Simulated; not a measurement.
# GaN (F-43m): Zn_Ga, q = −1

Wanted: the geometry of Zn_Ga at charge −1 in GaN (F-43m), and the states that it brings. We take a cell of 54 host atoms with 1 Ga taken out and 1 Zn put in.

Calculated with an electronic-structure code; plane-wave PAW DFT, r2SCAN; relaxation and single points of a defect supercell at fixed charge in a uniform background.

### Step 1. Set-up

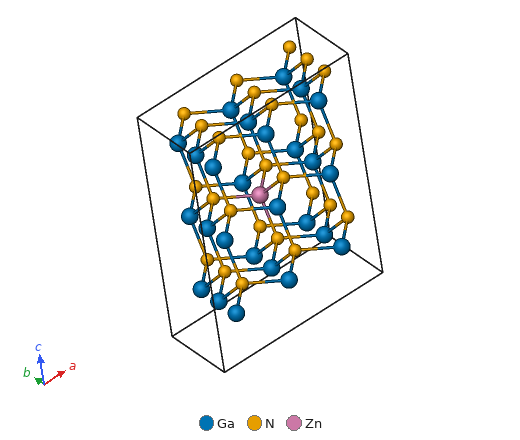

Start, viewed slightly off an axis; gallium blue, nitrogen orange, zinc pink.

The cell holds 54 atoms: 26 Ga, 27 N and 1 Zn. Its edges and angles: a = 9.542 Å, b = 9.542 Å, c = 9.542 Å, α = 60.0°, β = 60.0°, γ = 60.0°. It derives from GaN (space group F-43m). Nearest the centre at fractional (0.333, 0.667, 0.667): Zn35 at 0.00 Å, N30 at 1.95 Å, N18 at 1.95 Å, N34 at 1.95 Å, N36 at 1.95 Å, Ga33 at 3.18 Å, Ga51 at 3.18 Å, Ga29 at 3.18 Å. The cell carries charge −1.

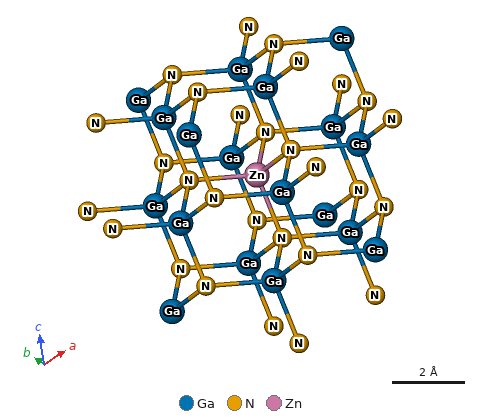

The atoms within 5 Å of the centre.

Structure file:

```xyz
54
Lattice="0.0000 6.7473 6.7473 6.7473 0.0000 6.7473 6.7473 6.7473 0.0000" Properties=species:S:1:pos:R:3 pbc="T T T"
Ga    0.0000    0.0000    0.0000
N     1.1245    1.1245    1.1245
Ga    2.2491    2.2491    0.0000
N     3.3736    3.3736    1.1245
Ga    4.4982    4.4982    0.0000
N     5.6227    5.6227    1.1245
Ga    2.2491    0.0000    2.2491
N     3.3736    1.1245    3.3736
Ga    4.4982    2.2491    2.2491
N     5.6227    3.3736    3.3736
Ga    6.7473    4.4982    2.2491
N     7.8718    5.6227    3.3736
Ga    4.4982    0.0000    4.4982
N     5.6227    1.1245    5.6227
Ga    6.7473    2.2491    4.4982
N     7.8718    3.3736    5.6227
Ga    8.9964    4.4982    4.4982
N    10.1209    5.6227    5.6227
Ga    0.0000    2.2491    2.2491
N     1.1245    3.3736    3.3736
Ga    2.2491    4.4982    2.2491
N     3.3736    5.6227    3.3736
Ga    4.4982    6.7473    2.2491
N     5.6227    7.8718    3.3736
Ga    2.2491    2.2491    4.4982
N     3.3736    3.3736    5.6227
Ga    4.4982    4.4982    4.4982
N     5.6227    5.6227    5.6227
Ga    6.7473    6.7473    4.4982
N     7.8718    7.8718    5.6227
Ga    4.4982    2.2491    6.7473
N     5.6227    3.3736    7.8718
Ga    6.7473    4.4982    6.7473
N     7.8718    5.6227    7.8718
Zn    8.9964    6.7473    6.7473
N    10.1209    7.8718    7.8718
Ga    0.0000    4.4982    4.4982
N     1.1245    5.6227    5.6227
Ga    2.2491    6.7473    4.4982
N     3.3736    7.8718    5.6227
Ga    4.4982    8.9964    4.4982
N     5.6227   10.1209    5.6227
Ga    2.2491    4.4982    6.7473
N     3.3736    5.6227    7.8718
Ga    4.4982    6.7473    6.7473
N     5.6227    7.8718    7.8718
Ga    6.7473    8.9964    6.7473
N     7.8718   10.1209    7.8718
Ga    4.4982    4.4982    8.9964
N     5.6227    5.6227   10.1209
Ga    6.7473    6.7473    8.9964
N     7.8718    7.8718   10.1209
Ga    8.9964    8.9964    8.9964
N    10.1209   10.1209   10.1209
```

The host's dielectric constants go in as inputs: 6.00 for the electrons alone, 10.56 with the ions, computed on the host (DFPT, PBEsol, on the r2SCAN cell), and a cell off the functional's own equilibrium shifts the ionic part.

The cell's shortest repeat is 9.5 Å.

### Step 2. Relaxation, r2SCAN

Random displacements of about 0.05 Å break the site symmetry at the start, so that the relaxation can reach a distorted minimum if there is one. Forces are taken on a 2×2×2 shifted mesh. The cell holds 1 electron more than the neutral one, with a uniform background that keeps it neutral on the whole.

The input, qm1.relax/input.yaml:

```yaml
crystal:
  lattice:
    - [0.0, 6.74729083, 6.74729083]
    - [6.74729083, 0.0, 6.74729083]
    - [6.74729083, 6.74729083, 0.0]
  atoms:
    - { symbol: Ga, position: [0.0, 0.0, 0.0] }
    - { symbol: "N", position: [0.08333333, 0.08333333, 0.08333333] }
    - { symbol: Ga, position: [0.0, 0.0, 0.33333333] }
    - { symbol: "N", position: [0.08333333, 0.08333333, 0.41666667] }
    - { symbol: Ga, position: [0.0, 0.0, 0.66666667] }
    - { symbol: "N", position: [0.08333333, 0.08333333, 0.75] }
    - { symbol: Ga, position: [0.0, 0.33333333, 0.0] }
    - { symbol: "N", position: [0.08333333, 0.41666667, 0.08333333] }
    - { symbol: Ga, position: [0.0, 0.33333333, 0.33333333] }
    - { symbol: "N", position: [0.08333333, 0.41666667, 0.41666667] }
    - { symbol: Ga, position: [0.0, 0.33333333, 0.66666667] }
    - { symbol: "N", position: [0.08333333, 0.41666667, 0.75] }
    - { symbol: Ga, position: [0.0, 0.66666667, 0.0] }
    - { symbol: "N", position: [0.08333333, 0.75, 0.08333333] }
    - { symbol: Ga, position: [0.0, 0.66666667, 0.33333333] }
    - { symbol: "N", position: [0.08333333, 0.75, 0.41666667] }
    - { symbol: Ga, position: [0.0, 0.66666667, 0.66666667] }
    - { symbol: "N", position: [0.08333333, 0.75, 0.75] }
    - { symbol: Ga, position: [0.33333333, 0.0, 0.0] }
    - { symbol: "N", position: [0.41666667, 0.08333333, 0.08333333] }
    - { symbol: Ga, position: [0.33333333, 0.0, 0.33333333] }
    - { symbol: "N", position: [0.41666667, 0.08333333, 0.41666667] }
    - { symbol: Ga, position: [0.33333333, 0.0, 0.66666667] }
    - { symbol: "N", position: [0.41666667, 0.08333333, 0.75] }
    - { symbol: Ga, position: [0.33333333, 0.33333333, 0.0] }
    - { symbol: "N", position: [0.41666667, 0.41666667, 0.08333333] }
    - { symbol: Ga, position: [0.33333333, 0.33333333, 0.33333333] }
    - { symbol: "N", position: [0.41666667, 0.41666667, 0.41666667] }
    - { symbol: Ga, position: [0.33333333, 0.33333333, 0.66666667] }
    - { symbol: "N", position: [0.41666667, 0.41666667, 0.75] }
    - { symbol: Ga, position: [0.33333333, 0.66666667, 0.0] }
    - { symbol: "N", position: [0.41666667, 0.75, 0.08333333] }
    - { symbol: Ga, position: [0.33333333, 0.66666667, 0.33333333] }
    - { symbol: "N", position: [0.41666667, 0.75, 0.41666667] }
    - { symbol: Zn, position: [0.33333333, 0.66666667, 0.66666667] }
    - { symbol: "N", position: [0.41666667, 0.75, 0.75] }
    - { symbol: Ga, position: [0.66666667, 0.0, 0.0] }
    - { symbol: "N", position: [0.75, 0.08333333, 0.08333333] }
    - { symbol: Ga, position: [0.66666667, 0.0, 0.33333333] }
    - { symbol: "N", position: [0.75, 0.08333333, 0.41666667] }
    - { symbol: Ga, position: [0.66666667, 0.0, 0.66666667] }
    - { symbol: "N", position: [0.75, 0.08333333, 0.75] }
    - { symbol: Ga, position: [0.66666667, 0.33333333, 0.0] }
    - { symbol: "N", position: [0.75, 0.41666667, 0.08333333] }
    - { symbol: Ga, position: [0.66666667, 0.33333333, 0.33333333] }
    - { symbol: "N", position: [0.75, 0.41666667, 0.41666667] }
    - { symbol: Ga, position: [0.66666667, 0.33333333, 0.66666667] }
    - { symbol: "N", position: [0.75, 0.41666667, 0.75] }
    - { symbol: Ga, position: [0.66666667, 0.66666667, 0.0] }
    - { symbol: "N", position: [0.75, 0.75, 0.08333333] }
    - { symbol: Ga, position: [0.66666667, 0.66666667, 0.33333333] }
    - { symbol: "N", position: [0.75, 0.75, 0.41666667] }
    - { symbol: Ga, position: [0.66666667, 0.66666667, 0.66666667] }
    - { symbol: "N", position: [0.75, 0.75, 0.75] }
  host:
    repeats: [3, 3, 3]
    atoms:
      - { symbol: Ga, position: [0.0, 0.0, 0.0] }
      - { symbol: "N", position: [0.25, 0.25, 0.25] }
total_charge: -1
basis:
  ecutwfc: 500
  xc_grid: 2
hamiltonian:
  xc: r2scan
  pseudopotentials: { kind: paw, paw: { folder: soft_1 } }
kpoints:
  mp_grid: { grid: [2, 2, 2], shift: [0.5, 0.5, 0.5] }
scf:
  occupations: { method: fixed }
  max_iter: 80
output:
  forces: true
  charged_corrections:
    epsilon: 6.0
    static_epsilon: 10.56
    defect_position: [0.333333, 0.666667, 0.666667]
relax:
  f_tol: 0.02
  max_steps: 80
  random_displacement: { amplitude: 0.05, seed: 4348 }
checkpoint:
  write: "../qm1.relax.run"
  compress: false
  write_wavefunctions: true
  write_every: 100000
```

Run with:

```bash
> dft run input.yaml --threads 4 --pin off --max-ram 15073MiB --backend cpu --events-out ev --progress --plain --runs-dir out
```

Numbers of over 12 decimals in the logs are rounded to 6 here.

Output:

```text
[... repeated set-up lines and file paths are left out, and long positions are rounded to six places ...]
Engine: dft, aarch64-unknown-linux-gnu
Pseudopotentials: kind: paw
Pseudopotential: Ga, paw, valence charge 13, recommended cutoff 500 eV (meta_gga), soft_1/Ga.paw
Pseudopotential: N, paw, valence charge 5, recommended cutoff 500 eV (meta_gga), soft_1/N.paw
Pseudopotential: Zn, paw, valence charge 12, recommended cutoff 500 eV (meta_gga), soft_1/Zn.paw
Functional definition: r2SCAN
  parameter k0 = 0.174
  parameter k1 = 0.065
  parameter a1 = 4.9479
  exchange = r2scan_x(k0 = k0, k1 = k1, a1 = a1)
  correlation = r2scan_c
Crystal: 54 atoms, lattice volume = 614.353 Å³
Basis set: ecut = 500 eV, 15593 PW (Γ), exchange–correlation on 144×144×144 points (8 copies of the dense FFT grid, shifted against one another)
Bands: 297, of which v1, the nominal top of the filled ones, is band 243 counted from 1 (242 counted from 0)
Symmetry: 1 space group operations
k-points: 4 of 8 (time reversal used)
Non-local potential: Ga, projectors of the file, l = 0: 2, l = 1: 2, l = 2: 3, l = 3: 1
Non-local potential: N, projectors of the file, l = 0: 2, l = 1: 2, l = 2: 1
Non-local potential: Zn, projectors of the file, l = 0: 2, l = 1: 2, l = 2: 3, l = 3: 1
PAW form: soft (Blöchl's): semilocal exchange-correlation on the pseudo side does not see the compensation charge
PAW frozen core: Ga, regenerated for the run's functional (the file was generated under x = pbe(κ = 0.804, μ = 0.219515), c = pbe(β = 0.066725))
PAW frozen core: N, regenerated for the run's functional (the file was generated under x = pbe(κ = 0.804, μ = 0.219515), c = pbe(β = 0.066725))
PAW frozen core: Zn, regenerated for the run's functional (the file was generated under x = pbe(κ = 0.804, μ = 0.219515), c = pbe(β = 0.066725))
PAW one-centre angular grid: Ga, 590 points (default); XC on 160 Gauss nodes
PAW one-centre angular grid: N, 302 points (default); XC on 160 Gauss nodes
PAW one-centre angular grid: Zn, 590 points (default); XC on 160 Gauss nodes
Initial density: superposition of atomic densities (chi_scale 0.1, normalization cell, long waves kept (reshape's long-wave potential 0.06 eV rms))
Initial wavefunctions: pseudopotential atomic-orbital guess
Functional: x = r2scan, c = r2scan; τ floored in thin density (d = 2e-4 eV/Å³)
SCF iter   1: F=—  HF=-112295.077302 eV  |F-HF|=—  |Δ(HF+E_count)|=         —  Δρ=1.10e-1  dr2=6.41e1  dr2_τ=7.82e0  ethr=3.10e-3  ⟨swp⟩=4.0  Hψ=3201  notcnv=0  defer=200
preconditioner: auto → Resta (q_TF=auto, 2.624 Å⁻¹)  ε∞=4.6  [insulator: Δε(μ)=3.049 eV  Ē_g=17.518 eV  n_scr=168 (ndim 8)  ℏωp=33.0 eV  f_vac=0.000  ε∞_Penn≈4.6]
SCF iter   2: F=—  HF=-112282.670031 eV  |F-HF|=—  |Δ(HF+E_count)|=    1.24e1  Δρ=4.94e-2  dr2=8.59e0  dr2_τ=9.84e-1  ethr=3.10e-3  ⟨swp⟩=3.0  Hψ=2296  notcnv=0  defer=204
SCF iter   3: F=—  HF=-112284.005017 eV  |F-HF|=—  |Δ(HF+E_count)|=    1.33e0  Δρ=1.81e-2  dr2=1.48e0  dr2_τ=9.31e-2  ethr=1.77e-3  ⟨swp⟩=2.2  Hψ=1282  notcnv=0  defer=202
SCF iter   4: F=—  HF=-112284.042590 eV  |F-HF|=—  |Δ(HF+E_count)|=   3.76e-2  Δρ=7.49e-3  dr2=1.91e-1  dr2_τ=3.39e-3  ethr=3.05e-4  ⟨swp⟩=2.0  Hψ=1534  notcnv=0  defer=203
SCF iter   5: F=—  HF=-112283.977295 eV  |F-HF|=—  |Δ(HF+E_count)|=   6.53e-2  Δρ=2.58e-3  dr2=2.45e-2  dr2_τ=1.04e-3  ethr=3.94e-5  ⟨swp⟩=3.0  Hψ=2289  notcnv=0  defer=208
SCF iter   6: F=—  HF=-112283.991720 eV  |F-HF|=—  |Δ(HF+E_count)|=   1.44e-2  Δρ=1.03e-3  dr2=4.63e-3  dr2_τ=2.45e-4  ethr=5.04e-6  ⟨swp⟩=2.0  Hψ=1885  notcnv=0  defer=208
SCF iter   7: F=—  HF=-112283.990136 eV  |F-HF|=—  |Δ(HF+E_count)|=   1.58e-3  Δρ=2.33e-4  dr2=3.68e-4  dr2_τ=8.39e-6  ethr=9.53e-7  ⟨swp⟩=2.0  Hψ=1961  notcnv=0  defer=208
SCF iter   8: F=—  HF=-112283.990238 eV  |F-HF|=—  |Δ(HF+E_count)|=   1.02e-4  Δρ=8.29e-5  dr2=3.18e-5  dr2_τ=2.24e-6  ethr=7.58e-8  ⟨swp⟩=2.0  Hψ=1957  notcnv=0  defer=208
SCF iter   9: F=—  HF=-112283.990250 eV  |F-HF|=—  |Δ(HF+E_count)|=   1.22e-5  Δρ=4.15e-5  dr2=1.05e-5  dr2_τ=1.34e-6  ethr=2.06e-9  ⟨swp⟩=4.2  Hψ=4029  notcnv=0
SCF iter  10: F=-112283.990248 eV  HF=-112283.990249 eV  |F-HF|=1.49e-6  |Δ(HF+E_count)|=   7.45e-7  Δρ=2.02e-5  dr2=2.41e-6  dr2_τ=3.96e-7  ethr=2.06e-9  ⟨swp⟩=4.0  Hψ=3397  notcnv=0
SCF 1 converged in 10 iterations: F = -112283.990248 eV  dr2 = 2.41e-6
  greatest PAW one-centre occupation: 0.994 electrons in one spin orbital (limit 2), on the Ga atom at site 12 (counted from 0), in its partial waves of l = 2
relax step   1: F+E_penalty+E_count = -112283.99024764 eV  Δ(F+E_penalty+E_count) = +0.000e0 eV  max|allowed force component| = 2.087e0 eV/Å  Δτ_max = 0.0000 Å  (10 SCF iters, dr2 threshold 1.00e-5 eV, accepted)
[... the SCF cycles and remarks between the steps are left out from here to the last step ...]
relax step   2: F+E_penalty+E_count = -112285.12580253 eV  Δ(F+E_penalty+E_count) = -1.136e0 eV  max|allowed force component| = 1.110e0 eV/Å  Δτ_max = 0.0651 Å  (7 SCF iters, dr2 threshold 1.00e-4 eV, accepted)
relax step   3: F+E_penalty+E_count = -112285.49496017 eV  Δ(F+E_penalty+E_count) = -3.692e-1 eV  max|allowed force component| = 1.997e-2 eV/Å  Δτ_max = 0.0436 Å  (5 SCF iters, dr2 threshold 7.70e-5 eV, accepted)
iter 1 solved again at ethr=1.23e-8 eV; its pass at ethr=3.10e-3 eV (dr2=5.99e-5 eV) is discarded
SCF iter   1: F=—  HF=-112285.494972 eV  |F-HF|=—  |Δ(HF+E_count)|=         —  Δρ=9.43e-5  dr2=5.99e-5  dr2_τ=2.26e-6  ethr=1.23e-8  ⟨swp⟩=1.0  Hψ=3005  notcnv=0  defer=202
SCF iter   2: F=—  HF=-112285.494972 eV  |F-HF|=—  |Δ(HF+E_count)|=   4.47e-7  Δρ=5.95e-5  dr2=2.47e-5  dr2_τ=4.19e-7  ethr=1.23e-8  ⟨swp⟩=2.8  Hψ=1914  notcnv=0  defer=202
SCF iter   3: F=—  HF=-112285.494978 eV  |F-HF|=—  |Δ(HF+E_count)|=   5.99e-6  Δρ=2.98e-5  dr2=5.01e-6  dr2_τ=1.69e-7  ethr=5.08e-9  ⟨swp⟩=2.0  Hψ=1861  notcnv=0  defer=202
SCF iter   4: F=—  HF=-112285.494978 eV  |F-HF|=—  |Δ(HF+E_count)|=   6.43e-7  Δρ=8.76e-6  dr2=2.95e-7  dr2_τ=9.01e-9  ethr=1.03e-9  ⟨swp⟩=2.0  Hψ=1963  notcnv=0  defer=205
SCF iter   5: F=-112285.494978 eV  HF=-112285.494978 eV  |F-HF|=8.55e-8  |Δ(HF+E_count)|=   5.40e-8  Δρ=4.84e-6  dr2=8.09e-8  dr2_τ=2.85e-9  ethr=2.06e-11  ⟨swp⟩=4.0  Hψ=4007  notcnv=0
SCF 4 converged in 5 iterations: F = -112285.494978 eV  dr2 = 8.09e-8
relax step   4: F+E_penalty+E_count = -112285.49497754 eV  Δ(F+E_penalty+E_count) = -1.737e-5 eV  max|allowed force component| = 1.994e-2 eV/Å  Δτ_max = 0.0000 Å  (5 SCF iters, accepted)
NSCF: frozen V_eff on 4 k-points
the band table was solved once a step of the walk had ended and its energy, with any forces and stress, was formed, with the checks that follow a solve (4831 applications of the Hamiltonian). They found nothing against the state; [...]
iter 1 solved again at ethr=1.67e-11 eV; its pass at ethr=3.10e-3 eV (dr2=8.11e-8 eV) is discarded
SCF iter   1: F=—  HF=-112285.494978 eV  |F-HF|=—  |Δ(HF+E_count)|=         —  Δρ=4.84e-6  dr2=8.09e-8  dr2_τ=2.85e-9  ethr=1.67e-11  ⟨swp⟩=1.0  Hψ=3304  notcnv=0
SCF iter   2: F=-112285.494978 eV  HF=-112285.494978 eV  |F-HF|=5.73e-9  |Δ(HF+E_count)|=   2.30e-8  Δρ=2.06e-6  dr2=1.94e-8  dr2_τ=6.28e-10  ethr=1.67e-11  ⟨swp⟩=4.0  Hψ=3448  notcnv=0
SCF 5 converged in 2 iterations: F = -112285.494978 eV  dr2 = 1.94e-8
NSCF: frozen V_eff on 4 k-points
the band table was solved once a step of the walk had ended and its energy, with any forces and stress, was formed, with the checks that follow a solve (3638 applications of the Hamiltonian). They found nothing against the state; [...]
SCF converged after 2 iterations
Free energy (F): -112285.494978 eV
Harris-Foulkes:  -112285.494978 eV  (|F-HF|=5.73e-9)
Internal energy: -112285.494978 eV  (E = F + TS)
E sigma→0 (E₀):  -112285.494978 eV
Fermi energy:    9.585571 eV
--- Per-component energies (eV) ---
  E_band       = -346.843692
  E_kinetic    = 6544.629170
  E_local      = -38791.045417  (includes V_loc(G=0)·N_el)
  E_nonlocal   = -515.330373
  E_hartree    = 24105.932989
  E_xc         = -3152.011500
  E_vxc        = -3791.072977  (∫ρ·V_xc dr)
  E_paw        = -57723.687214  (= ΣΔE_a)
  E_vpaw       = -12212.845226  (= ΣTr[D̂ρ^β])
  E_aug_tail   = 0.000531  (compensation charges beyond the density's cutoff)
  E_vtau       = 206.960279  (kinetic-family band-sum trace: ∫τ·v_τ [+ j·A + Jᵃ·Aᵃ] dr)
  E_ewald      = -42736.022598
  E_core_change = -17.960565  (= ΣΔE_core)
  E_smearing   = -0.000000  (= −TS)
  E_closure    = -0.000000  (closes the sum)
  E_deformation_potential = -17.977963  (in the stress; not in F)
  Σ components = -112285.494978   (vs F -112285.494978, Δ=0.00e0)
--- Forces (eV/Å), atoms counted from 1 ---
  atom   1  Ga    -0.00126643     0.00209061     0.00062690
  atom   2  N      0.00089799    -0.00077056     0.00216474
  [... 14 atoms left out ...]
  atom  17  Ga     0.00347111    -0.00136605     0.00218186
  atom  18  N      0.01301863    -0.01215061    -0.00907370
  [... 6 atoms left out ...]
  atom  25  Ga    -0.00589841    -0.00039923     0.00251939
  [... 3 atoms left out ...]
  atom  29  Ga    -0.00012100     0.00360191     0.00006254
  atom  30  N     -0.01242523     0.01447433    -0.01329094
  [... 2 atoms left out ...]
  atom  33  Ga     0.00047154     0.00223795     0.00824279
  atom  34  N     -0.01231600    -0.00817543     0.01526716
  atom  35  Zn    -0.00366252    -0.01073361    -0.00950170
  atom  36  N      0.01355194     0.02002722     0.01875912
  [... 10 atoms left out ...]
  atom  47  Ga     0.00212452     0.00196111    -0.00958118
  [... 7 atoms left out ...]
  max |Σ_I F_I| component: 8.67e-3 eV/Å
--- Charged-cell corrections in eV (Makov–Payne, q = -1.000 e, ε = 10.560) ---
  F (periodic)     = -112285.494978  (uncorrected; the corrections below are reported, never added to it)
  E_corr1          = +0.231646  (monopole, q²α_M/2εL)
  F Makov-Payne    = -112285.263332  (F + E_corr1; no measured alignment; for a localised charge, not one spread in a band: unchecked)
  no potential alignment in this run, which stands beside a crystal: run the host's input off dft write-host-input, and read the two finished runs by dft place-levels (neither reads a slab, a wire or a sheet, whose cell leaves a vacuum)
--- Band table (eV) ---
  k-point 0: bands = ["-7.3111", "-6.8383", "-6.6549", "-6.6507", [... 289 left out ...] "18.8017", "18.8816", "19.0326", "20.0819"]
  k-point 1: bands = ["-7.1297", "-6.9625", "-6.8225", "-6.7200", [... 289 left out ...] "18.4434", "18.8506", "19.1720", "19.3389"]
  [... further k-points left out ...]
--- Relaxed structure (4 steps of the walk, 4 accepted, 0 SCFs on fresh bases) ---
  F+E_penalty+E_count = -112285.49497754 eV   max|allowed force component| = 1.994e-2 eV/Å
  atoms:
    - { symbol: Ga, position: [-0.001258, 0.000490, 0.000186] }
    - { symbol: N, position: [0.081667, 0.084191, 0.083992] }
    [... 14 atoms left out ...]
    - { symbol: Ga, position: [-0.001176, 0.668504, 0.668337] }
    - { symbol: N, position: [0.073948, 0.753495, 0.753247] }
    [... 6 atoms left out ...]
    - { symbol: Ga, position: [0.332634, 0.334711, -0.001759] }
    [... 3 atoms left out ...]
    - { symbol: Ga, position: [0.332651, 0.334750, 0.668264] }
    - { symbol: N, position: [0.417619, 0.409873, 0.753201] }
    [... 2 atoms left out ...]
    - { symbol: Ga, position: [0.332591, 0.668547, 0.334438] }
    - { symbol: N, position: [0.417562, 0.753552, 0.409495] }
    - { symbol: Zn, position: [0.331842, 0.667675, 0.667320] }
    - { symbol: N, position: [0.417617, 0.753578, 0.753241] }
    [... 10 atoms left out ...]
    - { symbol: Ga, position: [0.662658, 0.334758, 0.668190] }
    [... 7 atoms left out ...]
```

Wall time 4.9 min (4 threads of Arm Neoverse V1, shared host); peak memory 5.1 GiB; 19 min of CPU time.

Relaxation path:

```tsv
step	energy less that of the first step (eV)	largest force component (eV/Å)
1	0.0000	2.0875
2	-1.1356	1.1100
3	-1.5047	0.0200
4	-1.5047	0.0199
```

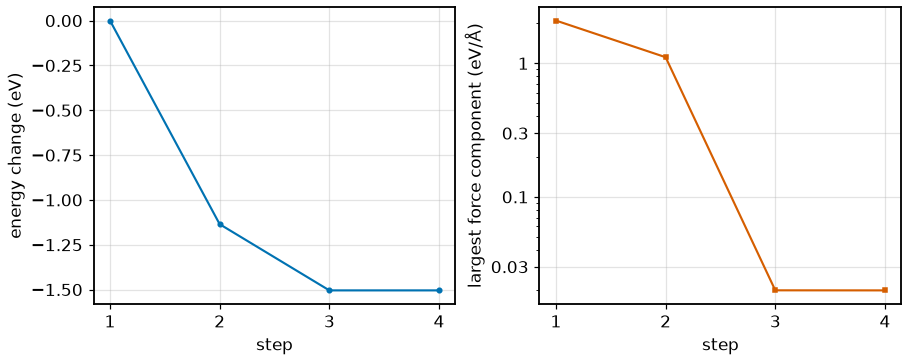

Energy and largest force along the relaxation.

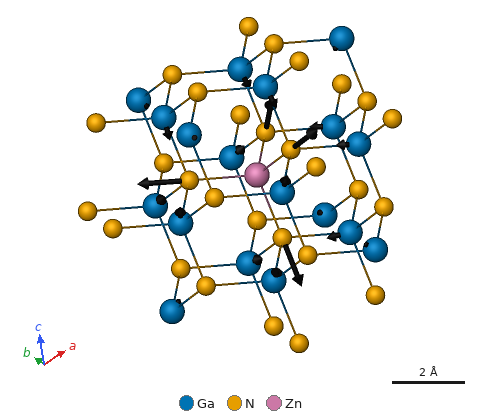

Displacements in the relaxation from the typed sites near the centre, exaggerated, the mean shift taken out; the longest in the cell stands for 0.06 Å.

The atoms that moved most (Å, from the sites as typed, ahead of the random displacement, the mean shift of all atoms taken out):

```tsv
atom	dx	dy	dz	length
N36	0.036	0.035	0.035	0.061
N34	-0.035	-0.035	0.035	0.061
N18	0.035	-0.035	-0.035	0.060
N30	-0.035	0.035	-0.035	0.060
Ga17	0.013	0.010	0.009	0.019
Ga29	0.010	0.013	0.010	0.019
Ga51	0.010	-0.013	-0.010	0.019
Ga25	-0.013	-0.010	0.009	0.019
```

The largest force component ends at 0.0199 eV/Å, within the tolerance of 0.02 eV/Å. The energy fell by 1.50 eV, counted from the randomly displaced start.

Neighbours of Zn35 at the end:

```tsv
atom	distance (Å)
N36	2.007
N30	2.009
N34	2.009
N18	2.009
Ga53	3.166
Ga23	3.166
Ga31	3.166
Ga51	3.167
Ga47	3.167
Ga21	3.167
Ga25	3.167
Ga5	3.167
Ga13	3.168
Ga29	3.168
Ga33	3.169
Ga17	3.169
```

(Part 1 of 2 ends here.)

[Logs are printed without paths, hosts, clocks, repeated set-up lines and the standing remarks that a program may print on its own settings, such as how far it seeks lower states.]

[Hosts, paths, dates, database ids (printed as entryN), source tags and the programs' standing remarks are cut or masked in the printed files.]

[A defect's name tells the site on which it was built; relaxed atoms can leave that site.]

[For some hosts the program warned that the k-mesh of the response run may be too coarse for force constants and the static dielectric constant; such warnings are not shown here.]
